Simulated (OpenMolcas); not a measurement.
**Run report: Pt⁴⁺, multiconfigurational calculation**

- system: Pt⁴⁺.
- method: state-averaged SS-CASPT2, IPEA shift 0.25, imaginary shift 0.1 hartree, closed shells 4f 5s 5p correlated, active space 6 electrons in the shell 5d, basis ANO-RCC-VDZP, DKH2 scalar Hamiltonian, spin-orbit coupling by RASSI with atomic mean-field integrals (OpenMolcas)

**Input file**
```
&GATEWAY
Coord
1

Pt 0.0 0.0 0.0
Basis=ANO-RCC-VDZP
Group=XYZ
NoMove
AngMom=0.0 0.0 0.0
AMFI
&SEWARD
&RASSCF
FileOrb=start.orb
Symmetry=1
Spin=5
nActEl=6 0 0
Inactive=15 19
Ras2=5 0
CIRoot=5 5 1
SDav=5
CIMx=300
Iter=120 100
PrWF=0.3
OrbListing=Nothing
MaxOrb=0
Atom
>>> COPY $Project.JobIph JOB001
&RASSCF
FileOrb=start.orb
Symmetry=1
Spin=3
nActEl=6 0 0
Inactive=15 19
Ras2=5 0
CIRoot=45 45 1
SDav=45
CIMx=300
Iter=120 100
PrWF=0.3
OrbListing=Nothing
MaxOrb=0
Atom
>>> COPY $Project.JobIph JOB002
&RASSCF
FileOrb=start.orb
Symmetry=1
Spin=1
nActEl=6 0 0
Inactive=15 19
Ras2=5 0
CIRoot=50 50 1
SDav=50
CIMx=300
Iter=120 100
PrWF=0.3
OrbListing=Nothing
MaxOrb=0
Atom
>>> COPY $Project.JobIph JOB003
&RASSI
NrOfJobIphs=3 5 45 50
1 2 3 4 5
1 2 3 4 5 6 7 8 9 10 11 12 13 14 15 16 17 18 19 20 21 22 23 24 25 26 27
28 29 30 31 32 33 34 35 36 37 38 39 40 41 42 43 44 45
1 2 3 4 5 6 7 8 9 10 11 12 13 14 15 16 17 18 19 20 21 22 23 24 25 26 27
28 29 30 31 32 33 34 35 36 37 38 39 40 41 42 43 44 45 46 47 48 49 50
IphNames
JOB001
JOB002
JOB003
EJob
SpinOrbit
DIPRint=1.0
SOCoupling=1000.0
Subsets=2
MEES
Property=10
'ANGMOM' 1 'ANGMOM' 2 'ANGMOM' 3 'MLTPL  1' 1 'MLTPL  1' 2 'MLTPL  1' 3
'AMFI' 1 'AMFI' 2 'AMFI' 3 'MLTPL  2' 6
SOProperty=3
'ANGMOM' 1 'ANGMOM' 2 'ANGMOM' 3
>>> COPY JOB001 $Project.JobIph
&CASPT2
Multistate=5 1 2 3 4 5
Frozen=14 9
IPEA=0.25
Imaginary=0.1
MaxIter=60
WThr=0.0 0.3 0.05
PrWF=0.5
NoMix
>>> COPY JOB002 $Project.JobIph
&CASPT2
Multistate=45 1 2 3 4 5 6 7 8 9 10 11 12 13 14 15 16 17 18 19 20 21 22
23 24 25 26 27 28 29 30 31 32 33 34 35 36 37 38 39 40 41 42 43 44 45
Frozen=14 9
IPEA=0.25
Imaginary=0.1
MaxIter=60
WThr=0.0 0.3 0.05
PrWF=0.5
NoMix
>>> COPY JOB003 $Project.JobIph
&CASPT2
Multistate=50 1 2 3 4 5 6 7 8 9 10 11 12 13 14 15 16 17 18 19 20 21 22
23 24 25 26 27 28 29 30 31 32 33 34 35 36 37 38 39 40 41 42 43 44 45 46
47 48 49 50
Frozen=14 9
IPEA=0.25
Imaginary=0.1
MaxIter=60
WThr=0.0 0.3 0.05
PrWF=0.5
NoMix
```

The file start.orb holds starting orbitals from an earlier step. A driver script formed the levels outside the program, from RASSI's spin-orbit matrix and the CASPT2 energies (for multi-state variants, the effective Hamiltonian), averaged over the components of each term or state. The log and the time are those of the CASPT2 step.

Hardware: 1 thread of Intel Xeon @ 2.90GHz (Ice Lake), 64 GiB of memory available, shared host.

Command:
```bash
OMP_NUM_THREADS=1 MOLCAS_MEM=1689 MOLCAS_PROJECT=a pymolcas a.inp > a.log  # once for each step of the input, in one work folder
```

**Output (extracts)**
```
--- CASPT2 ---
Orbital specifications:
      -----------------------

      Symmetry species                           1   2
                                                ag  au
      Frozen orbitals                           14   9
      Inactive orbitals                          1  10
      Active orbitals                            5   0
      Secondary orbitals                         7  13
      Deleted orbitals                           0   0
      Number of basis functions                 27  32
Type of calculation                        MS-CASPT2
      Fock operator                              state-specific
      IPEA shift                                 0.25
      Real shift                                 0.00
      Imaginary shift                            0.10
      The input orbitals will be transformed to quasi-canonical
Reference energy:      -18392.3555237145
      E2 (Non-variational):      -0.2626949154
      Shift correction:          -0.0001045810
      E2 (Variational):          -0.2627994963
      Total energy:          -18392.6183232109
      Residual norm:              0.0000001012
      Reference weight:           0.95410
      Contributions to the CASPT2 correlation energy
      Active & Virtual Only:         -0.0668861674
      One Inactive Excited:          -0.1112162088
      Two Inactive Excited:          -0.0845925392
Reference energy:      -18392.3555237145
      E2 (Non-variational):      -0.2626950009
      Shift correction:          -0.0001045850
      E2 (Variational):          -0.2627995859
      Total energy:          -18392.6183233004
      Residual norm:              0.0000001012
      Reference weight:           0.95410
      Contributions to the CASPT2 correlation energy
      Active & Virtual Only:         -0.0668862550
      One Inactive Excited:          -0.1112162068
      Two Inactive Excited:          -0.0845925391
::    CASPT2 Root  1     Total energy: -18392.61832321
::    CASPT2 Root  2     Total energy: -18392.61832330
::    CASPT2 Root  3     Total energy: -18392.61823252
::    CASPT2 Root  4     Total energy: -18392.61826924
::    CASPT2 Root  5     Total energy: -18392.61832291
::    MS-CASPT2 Root  1     Total energy: -18392.61833122
::    MS-CASPT2 Root  2     Total energy: -18392.61832438
::    MS-CASPT2 Root  3     Total energy: -18392.61831959
::    MS-CASPT2 Root  4     Total energy: -18392.61826786
::    MS-CASPT2 Root  5     Total energy: -18392.61822814
--- CASPT2 ---
Orbital specifications:
      -----------------------

      Symmetry species                           1   2
                                                ag  au
      Frozen orbitals                           14   9
      Inactive orbitals                          1  10
      Active orbitals                            5   0
      Secondary orbitals                         7  13
      Deleted orbitals                           0   0
      Number of basis functions                 27  32
Type of calculation                        MS-CASPT2
      Fock operator                              state-specific
      IPEA shift                                 0.25
      Real shift                                 0.00
      Imaginary shift                            0.10
      The input orbitals will be transformed to quasi-canonical
Reference energy:      -18392.2682488388
      E2 (Non-variational):      -0.2654209138
      Shift correction:          -0.0000990878
      E2 (Variational):          -0.2655200016
      Total energy:          -18392.5337688405
      Residual norm:              0.0000005212
      Reference weight:           0.95389
      Contributions to the CASPT2 correlation energy
      Active & Virtual Only:         -0.0656893170
      One Inactive Excited:          -0.1174149210
      Two Inactive Excited:          -0.0823166758
Reference energy:      -18392.2682488388
      E2 (Non-variational):      -0.2655156240
      Shift correction:          -0.0000999578
      E2 (Variational):          -0.2656155818
      Total energy:          -18392.5338644206
      Residual norm:              0.0000005410
      Reference weight:           0.95380
      Contributions to the CASPT2 correlation energy
      Active & Virtual Only:         -0.0657150884
      One Inactive Excited:          -0.1174637266
      Two Inactive Excited:          -0.0823368090
::    CASPT2 Root  1     Total energy: -18392.53376884
::    CASPT2 Root  2     Total energy: -18392.53386442
::    CASPT2 Root  3     Total energy: -18392.53377255
::    CASPT2 Root  4     Total energy: -18392.53381032
::    CASPT2 Root  5     Total energy: -18392.53375426
::    CASPT2 Root  6     Total energy: -18392.53381302
::    CASPT2 Root  7     Total energy: -18392.53396147
::    CASPT2 Root  8     Total energy: -18392.53382790
::    CASPT2 Root  9     Total energy: -18392.53379944
::    CASPT2 Root 10     Total energy: -18392.53377673
::    CASPT2 Root 11     Total energy: -18392.53378637
::    CASPT2 Root 12     Total energy: -18392.53281532
::    CASPT2 Root 13     Total energy: -18392.53281523
::    CASPT2 Root 14     Total energy: -18392.53281501
::    CASPT2 Root 15     Total energy: -18392.52709196
::    CASPT2 Root 16     Total energy: -18392.52718681
::    CASPT2 Root 17     Total energy: -18392.52733337
::    CASPT2 Root 18     Total energy: -18392.52738776
::    CASPT2 Root 19     Total energy: -18392.52742828
::    CASPT2 Root 20     Total energy: -18392.52743474
::    CASPT2 Root 21     Total energy: -18392.52720962
::    CASPT2 Root 22     Total energy: -18392.51638192
::    CASPT2 Root 23     Total energy: -18392.51658472
::    CASPT2 Root 24     Total energy: -18392.51658064
::    CASPT2 Root 25     Total energy: -18392.51658893
::    CASPT2 Root 26     Total energy: -18392.51655721
::    CASPT2 Root 27     Total energy: -18392.51654305
::    CASPT2 Root 28     Total energy: -18392.51643996
::    CASPT2 Root 29     Total energy: -18392.51658087
::    CASPT2 Root 30     Total energy: -18392.51656670
--- CASPT2 ---
Orbital specifications:
      -----------------------

      Symmetry species                           1   2
                                                ag  au
      Frozen orbitals                           14   9
      Inactive orbitals                          1  10
      Active orbitals                            5   0
      Secondary orbitals                         7  13
      Deleted orbitals                           0   0
      Number of basis functions                 27  32
Type of calculation                        MS-CASPT2
      Fock operator                              state-specific
      IPEA shift                                 0.25
      Real shift                                 0.00
      Imaginary shift                            0.10
      The input orbitals will be transformed to quasi-canonical
Reference energy:      -18392.2247111673
      E2 (Non-variational):      -0.2668544312
      Shift correction:          -0.0001006191
      E2 (Variational):          -0.2669550503
      Total energy:          -18392.4916662176
      Residual norm:              0.0000003913
      Reference weight:           0.95346
      Contributions to the CASPT2 correlation energy
      Active & Virtual Only:         -0.0651966874
      One Inactive Excited:          -0.1204522318
      Two Inactive Excited:          -0.0812055120
Reference energy:      -18392.2247111673
      E2 (Non-variational):      -0.2667589050
      Shift correction:          -0.0001002480
      E2 (Variational):          -0.2668591529
      Total energy:          -18392.4915703203
      Residual norm:              0.0000003936
      Reference weight:           0.95351
      Contributions to the CASPT2 correlation energy
      Active & Virtual Only:         -0.0651657590
      One Inactive Excited:          -0.1204141845
      Two Inactive Excited:          -0.0811789614
::    CASPT2 Root  1     Total energy: -18392.49166622
::    CASPT2 Root  2     Total energy: -18392.49157032
::    CASPT2 Root  3     Total energy: -18392.49158564
::    CASPT2 Root  4     Total energy: -18392.49155333
::    CASPT2 Root  5     Total energy: -18392.49182894
::    CASPT2 Root  6     Total energy: -18392.49190256
::    CASPT2 Root  7     Total energy: -18392.49180499
::    CASPT2 Root  8     Total energy: -18392.49193202
::    CASPT2 Root  9     Total energy: -18392.49195400
::    CASPT2 Root 10     Total energy: -18392.49174748
::    CASPT2 Root 11     Total energy: -18392.49170353
::    CASPT2 Root 12     Total energy: -18392.49154373
::    CASPT2 Root 13     Total energy: -18392.49162532
::    CASPT2 Root 14     Total energy: -18392.48971294
::    CASPT2 Root 15     Total energy: -18392.48963703
::    CASPT2 Root 16     Total energy: -18392.48970338
::    CASPT2 Root 17     Total energy: -18392.48999233
::    CASPT2 Root 18     Total energy: -18392.49076060
::    CASPT2 Root 19     Total energy: -18392.49003671
::    CASPT2 Root 20     Total energy: -18392.48993785
::    CASPT2 Root 21     Total energy: -18392.48980203
::    CASPT2 Root 22     Total energy: -18392.48999491
::    CASPT2 Root 23     Total energy: -18392.47543115
::    CASPT2 Root 24     Total energy: -18392.46562383
::    CASPT2 Root 25     Total energy: -18392.46562081
::    CASPT2 Root 26     Total energy: -18392.46571216
::    CASPT2 Root 27     Total energy: -18392.46568745
::    CASPT2 Root 28     Total energy: -18392.46569813
::    CASPT2 Root 29     Total energy: -18392.44152602
::    CASPT2 Root 30     Total energy: -18392.44177658
```

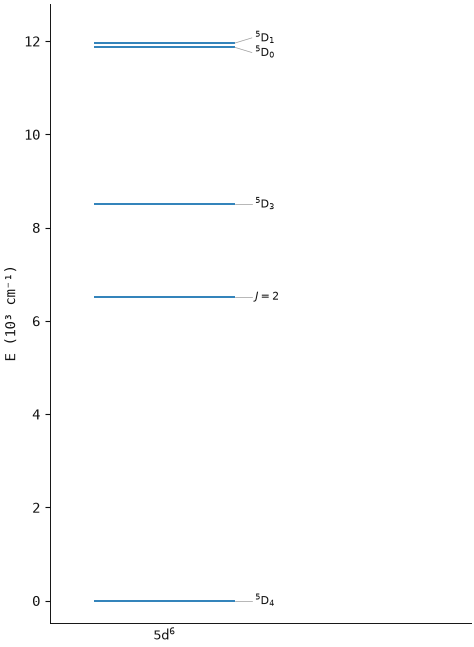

**Figure 1.** Level diagram of Pt⁴⁺ (platinum, Z = 78). The lowest level is 5d⁶ ⁵D₄. The first excited level, 5d⁶ J = 2 (even, mixed, level 2), lies at 6,500 cm⁻¹. All levels drawn have even parity, so no electric dipole line joins them. The leading LS term holds 74 % of a level on average, 78 % of the ground level. The ground level has g = 1.436. Spin-orbit coupling puts the ground level 11,400 cm⁻¹ below the lowest spin-free term.

| Configuration | Level | E (cm⁻¹) | Landé g |
| --- | --- | --- | --- |
| 5d⁶ | ⁵D₄ | 0 | 1.436 |
| 5d⁶ | J = 2 (even, mixed) | 6,503 | 1.438 |
| 5d⁶ | ⁵D₃ | 8,505 | 1.466 |
| 5d⁶ | ⁵D₀ | 11,870 | – |
| 5d⁶ | ⁵D₁ | 11,960 | 1.462 |

**Summary**

| quantity | value |
| --- | --- |
| outcome | converged; degenerate states are split by up to 247 cm⁻¹ |
| lowest level | 5d⁶ ⁵D₄ |
| first excited level | 5d⁶ J = 2 (even, mixed, level 2), 6,503 cm⁻¹ |
| energy of the lowest spin-free term | −18392.61829 hartree |
| energy of the lowest spin-orbit level | −18392.67025 hartree |
| CASPT2 correlation energy | −0.2628 hartree |
| largest spread among components of a term | 246.6 cm⁻¹ |
| lowest reference weight | 0.945 |
| wall time | 21 s |

**Notes**

The components of ¹G, which symmetry makes degenerate, are split by 247 cm⁻¹ in CASPT2, and those of 5 more by over 50 cm⁻¹. This is an artefact; the levels of such states rest on averages and are uncertain by about as much. The run is of multi-state type; this report uses its single-state energies. To bear in mind: small basis contracted for the neutral atom, rough for a high charge; only configurations of the active space are included.
